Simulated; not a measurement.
NiSi: single-point calculation

System: NiSi (P2₁/m, 8 atoms in the cell).
Method: DFT PBE, scalar-relativistic, plane waves, PAW, no spin polarisation.

The structure derives from an entry of the Crystallography Open Database. It belongs to a series of runs on one base structure; here: mode 17 (272.9 1/cm) frozen in, largest displacement +0.150 A. Figures and captions count atoms from 1; the log counts them from 0 in places.

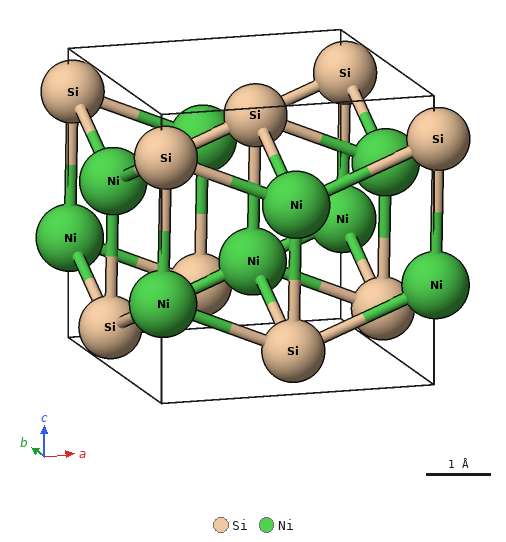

The structure (ball-and-stick view of the cell of the calculation, seen slightly off an axis). An atom can appear more than once, as a periodic image.

**Summary**

- outcome: converged
- space group (tolerance 0.01 Å): P2₁/m (11)
- electrons treated: 88
- free energy: −25905.3205 eV
- Fermi energy: 15.571 eV
- gap on the k-point mesh: none (metallic)
- pressure: 3.22 GPa
- largest force (length of the vector): 1.162 eV/Å
- hardware: 2 threads of Arm Neoverse V2, 24 GiB of memory available, shared host
- wall time: 61 s (CPU time 2 min)
- peak memory: 1.4 GiB

**Notes**

The run has no spin polarisation, so a magnetic state may lie lower.

**The input**
```yaml
crystal:
  lattice:
    - [3.055283566, 3.2583147222, 0.0]
    - [3.055283566, -3.2583147222, 0.0]
    - [0.0, 0.0, -4.7093899546]
  atoms:
    - { symbol: Si, position: [0.4754523604, -0.0245476396, 0.1568172756] }
    - { symbol: Si, position: [-0.0245476396, 0.4754523604, 0.1568172756] }
    - { symbol: Si, position: [0.0245476396, 1.0245476396, 0.8431827244] }
    - { symbol: Si, position: [0.5245476396, 0.5245476396, 0.8431827244] }
    - { symbol: Ni, position: [0.4911606584, -0.0088393416, 0.6576940233] }
    - { symbol: Ni, position: [-0.0088393416, 0.4911606584, 0.6576940233] }
    - { symbol: Ni, position: [0.0088393416, 0.0088393416, 0.3423059767] }
    - { symbol: Ni, position: [0.5088393416, 0.5088393416, 0.3423059767] }
basis:
  ecutwfc: 420
kpoints:
  mp_grid: { grid: [12, 12, 10] }
hamiltonian:
  xc: pbe
scf:
  occupations: { method: gaussian, width: 0.15 }
output:
  forces: true
  stress: true
  eigenvalues: true
  write_density: true
  write_potential: true
  elf: true
  volumetric_format: npy
```

Command:
```bash
dft run input.yaml --threads 2 --pin off --max-ram 5120MiB --backend cpu --events-out ev --progress --plain --runs-dir out
```

**Log**
```
Engine: dft, aarch64-unknown-linux-gnu
Pseudopotentials: kind: paw
Pseudopotential: Si, paw, valence charge 4, recommended cutoff 420 eV (normal), Si.paw
Pseudopotential: Ni, paw, valence charge 18, recommended cutoff 420 eV (normal), Ni.paw
Functional definition: PBE
  parameter kappa = 0.804
  parameter beta = 0.06672455060314922
  exchange = pbe_x(kappa = kappa, mu = beta*pi^2/3)
  correlation = pbe_c(beta = beta)
Crystal: 8 atoms, lattice volume = 93.765 Å³
Basis set: ecut = 420 eV, 1823 PW (Γ), exchange–correlation on 60×60×64 points (8 copies of the dense FFT grid, shifted against one another)
Bands: 53, of which v1, the nominal top of the filled ones, is band 44 counted from 1 (43 counted from 0)
Symmetry: 8 space group operations
Space group: P21/m (ITA 11), of the structure as read, at distance tolerance 4.5e-5 Å
k-points: 398 of 1440
Non-local potential: Si, projectors of the file, l = 0: 2, l = 1: 2, l = 2: 2
Non-local potential: Ni, projectors of the file, l = 0: 3, l = 1: 2, l = 2: 3, l = 3: 1
PAW form: soft (Blöchl's): semilocal exchange-correlation on the pseudo side does not see the compensation charge
PAW one-centre angular grid: Si, 110 points (default); XC on 64 Gauss nodes
PAW one-centre angular grid: Ni, 590 points (default); XC on 64 Gauss nodes
Initial density: superposition of atomic densities (neutral atoms: chi_scale 0, normalization atom), corrected by the library's trained network
Initial wavefunctions: pseudopotential atomic-orbital guess
Functional: x = pbe(κ = 0.804, μ = 0.2195149727645171), c = pbe(β = 0.06672455060314922)
SCF iter   1: F=—  HF=-25905.323107 eV  |F-HF|=—  |Δ(HF+E_count)|=         —  Δρ=5.00e-3  dr2=8.99e-3  ethr=1.77e-3  ⟨swp⟩=7.2  Hψ=82078  notcnv=0
preconditioner: auto → Kerker (q_TF=auto, 2.700 Å⁻¹)  [metal: Δε(μ)=0.002 eV  Ē_g=7.019 eV  σ=0.150 eV  W_gap=0.01  n_scr=28 (ndim 8)  ℏωp=28.7 eV  f_vac=0.000  D(μ)=2.37/eV (n_scr^D=18)]
SCF iter   2: F=—  HF=-25905.320908 eV  |F-HF|=—  |Δ(HF+E_count)|=   2.20e-3  Δρ=2.48e-3  dr2=2.58e-3  ethr=1.02e-5  ⟨swp⟩=2.0  Hψ=38085  notcnv=0  defer=1
SCF iter   3: F=—  HF=-25905.320480 eV  |F-HF|=—  |Δ(HF+E_count)|=   4.28e-4  Δρ=9.80e-4  dr2=6.44e-4  ethr=2.93e-6  ⟨swp⟩=2.0  Hψ=28849  notcnv=0  defer=1
SCF iter   4: F=—  HF=-25905.320382 eV  |F-HF|=—  |Δ(HF+E_count)|=   9.75e-5  Δρ=2.79e-4  dr2=7.40e-5  ethr=7.31e-7  ⟨swp⟩=2.8  Hψ=33606  notcnv=0  defer=1
SCF iter   5: F=—  HF=-25905.320471 eV  |F-HF|=—  |Δ(HF+E_count)|=   8.83e-5  Δρ=7.43e-5  dr2=5.25e-6  ethr=8.41e-8  ⟨swp⟩=2.1  Hψ=29340  notcnv=0  defer=1
SCF iter   6: F=—  HF=-25905.320470 eV  |F-HF|=—  |Δ(HF+E_count)|=   6.06e-7  Δρ=1.91e-5  dr2=4.67e-7  ethr=5.97e-9  ⟨swp⟩=2.0  Hψ=32054  notcnv=0  defer=1
SCF iter   7: F=-25905.320470 eV  HF=-25905.320470 eV  |F-HF|=1.07e-8  |Δ(HF+E_count)|=   7.84e-8  Δρ=3.76e-6  dr2=1.86e-8  ethr=1.14e-10  ⟨swp⟩=11.9  Hψ=146334  notcnv=0
SCF 1 converged in 7 iterations: F = -25905.320470 eV  dr2 = 1.86e-8
  greatest PAW one-centre occupation: 1.001 electrons in one spin orbital (limit 2), on the Ni atom at site 7 (counted from 0), in its partial waves of l = 1
SCF converged after 7 iterations
Free energy (F): -25905.320470 eV
Harris-Foulkes:  -25905.320470 eV  (|F-HF|=1.07e-8)
Internal energy: -25905.293929 eV  (E = F + TS)
E sigma→0 (E₀):  -25905.307199 eV
Entropy (-TS):   -0.026541 eV (-3.318 meV/atom)
Fermi energy:    15.571449 eV
--- Per-component energies (eV) ---
  E_band       = -1237.883465
  E_kinetic    = 1314.947104
  E_local      = -17937.416306  (includes V_loc(G=0)·N_el)
  E_nonlocal   = 2644.227982
  E_hartree    = 7749.730825
  E_xc         = -569.815649
  E_vxc        = -637.826113  (∫ρ·V_xc dr)
  E_paw        = -8574.931839  (= ΣΔE_a)
  E_vpaw       = -2121.277669  (= ΣTr[D̂ρ^β])
  E_aug_tail   = 0.002162  (compensation charges beyond the density's cutoff)
  E_ewald      = -10532.038207
  E_smearing   = -0.026541  (= −TS)
  E_closure    = -0.000000  (closes the sum)
  Σ components = -25905.320470   (vs F -25905.320470, Δ=0.00e0)
--- Forces (eV/Å), atoms counted from 1 ---
  atom   1  Si     1.16134705     0.00000000    -0.04211855
  atom   2  Si     1.16134705     0.00000000    -0.04211855
  atom   3  Si    -1.16134705     0.00000000     0.04211855
  atom   4  Si    -1.16134705     0.00000000     0.04211855
  atom   5  Ni     0.87934273     0.00000000     0.13942229
  atom   6  Ni     0.87934273     0.00000000     0.13942229
  atom   7  Ni    -0.87934273     0.00000000    -0.13942229
  atom   8  Ni    -0.87934273     0.00000000    -0.13942229
  max |Σ_I F_I| component: 1.11e-16 eV/Å
--- Stress (GPa, compression-positive) ---
        1.017917       0.000000       1.080476
        0.000000       6.238337       0.000000
        1.080477       0.000000       2.389346
  P = ⅓ Tr σ = 3.2152 GPa (32.152 kbar)
--- Band table (eV; the first three rows and the last of 398) ---
  k-point 0: bands = ["-88.3693", "-88.3644", "-88.3644", "-88.3609", "-48.8886", "-48.8765", "-48.8765", "-48.8660", "-48.7844", "-48.7759", "-48.7759", "-48.7509", "-48.6873", "-48.6777", "-48.6777", "-48.6571", "1.7465", "7.3639", "7.3639", "7.5094", "9.0946", "9.1794", "9.1794", "11.4318", "11.9026", "11.9026", "11.9758", "12.0580", "12.0580", "12.4612", "12.4612", "12.5794", "12.7084", "12.7924", "12.8779", "12.9337", "13.3477", "13.5853", "13.5853", "13.6494", "13.6976", "13.9507", "13.9507", "14.7025", "16.3559", "16.9336", "16.9336", "17.6570", "17.6570", "18.5653", "19.3628", "19.3628", "19.6511"]
  k-point 1: bands = ["-88.3693", "-88.3644", "-88.3644", "-88.3609", "-48.8886", "-48.8765", "-48.8765", "-48.8660", "-48.7844", "-48.7759", "-48.7759", "-48.7509", "-48.6873", "-48.6777", "-48.6777", "-48.6571", "1.7998", "7.1437", "7.4109", "7.4109", "9.1694", "9.1694", "9.3378", "11.4508", "11.8791", "11.8791", "11.9559", "12.0654", "12.0654", "12.3820", "12.3820", "12.5790", "12.7100", "12.8451", "12.8487", "12.9043", "13.2992", "13.5823", "13.5823", "13.6818", "13.8614", "13.9593", "13.9593", "14.8523", "16.4685", "16.7779", "16.7779", "17.3444", "17.3444", "18.5247", "19.6567", "19.6567", "20.0085"]
  k-point 2: bands = ["-88.3693", "-88.3644", "-88.3644", "-88.3609", "-48.8885", "-48.8766", "-48.8766", "-48.8662", "-48.7844", "-48.7759", "-48.7759", "-48.7510", "-48.6873", "-48.6777", "-48.6777", "-48.6571", "1.9526", "6.4397", "7.5437", "7.5437", "9.1450", "9.1450", "9.7152", "11.5021", "11.6741", "11.6741", "11.9030", "12.0376", "12.0376", "12.3841", "12.3841", "12.5830", "12.7091", "12.7826", "12.8069", "12.9243", "13.2071", "13.5782", "13.5782", "13.6532", "13.9761", "13.9761", "14.5249", "15.2443", "16.3912", "16.3912", "16.7828", "16.8716", "16.8716", "18.4188", "19.9120", "19.9736", "20.5349"]
  k-point 397: bands = ["-88.3659", "-88.3649", "-88.3649", "-88.3632", "-48.8815", "-48.8802", "-48.8802", "-48.8754", "-48.7722", "-48.7700", "-48.7700", "-48.7615", "-48.6902", "-48.6720", "-48.6713", "-48.6713", "5.4560", "5.6014", "5.6014", "6.7814", "8.3450", "8.4297", "8.4297", "9.1663", "11.4811", "11.5368", "11.7966", "11.7966", "11.8070", "12.0564", "12.1437", "12.1437", "13.1004", "13.1004", "13.2151", "13.2264", "13.2380", "13.4925", "13.4925", "13.5898", "13.7624", "13.7624", "14.0725", "14.1205", "18.6182", "20.2412", "20.2412", "20.2567", "20.6464", "20.9034", "20.9034", "21.0651", "21.3208"]
```

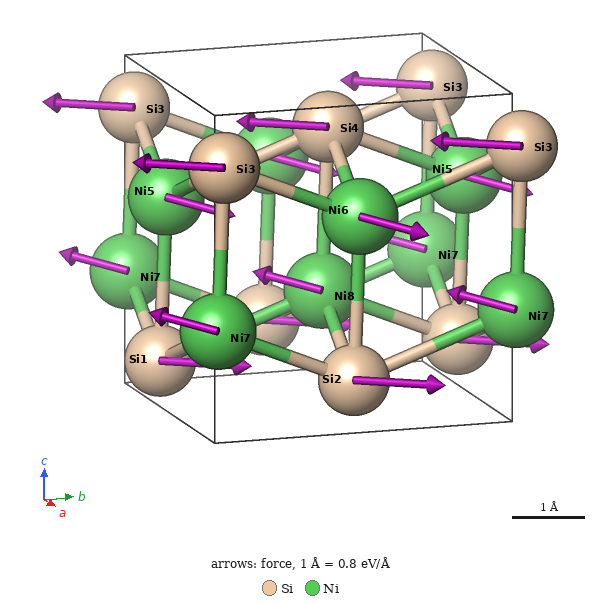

Forces on the atoms as pink arrows (ball-and-stick view of the cell of the calculation, seen slightly off an axis; atoms are numbered from 1 in the order of the input). The largest act on all 4 Si atoms (1.16 eV/Å); all 4 Ni atoms (0.89 eV/Å). The geometry is not a stationary point of this energy.

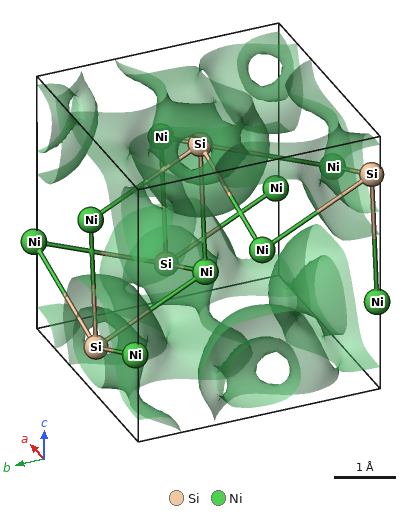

Isosurface of the ELF at 0.55 (green), seen at an oblique angle. Core shells and regions of very low density are left out. Sticks mark near contacts. The outline is the calculation cell. Values along the shortest contacts: Si–Ni (2.27 Å): the ELF is about 0.50 at the midpoint. Si–Si (2.52 Å): the ELF peaks at about 0.70 between the atoms. In a PAW calculation such maps are meaningful between the atoms, not at the nuclei.

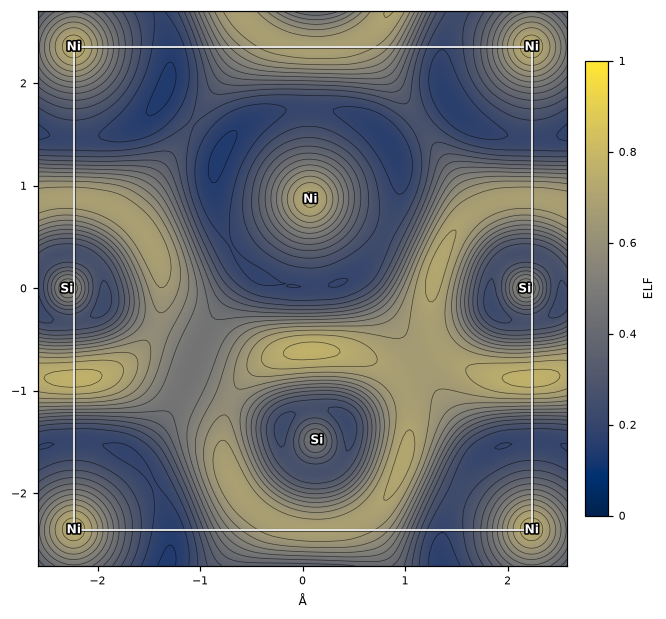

ELF on the (010) plane of the calculation cell. Si–Ni (2.27 Å): the ELF is about 0.50 at the midpoint. Si–Si (2.52 Å): the ELF peaks at about 0.70 between the atoms. Si–Ni (2.35 Å): the ELF is about 0.50 at the midpoint. Si–Ni (2.53 Å): the ELF is about 0.45 at the midpoint. The strong features right at Ni lie inside the PAW spheres (semicore, d or f shells) and say nothing about bonding.
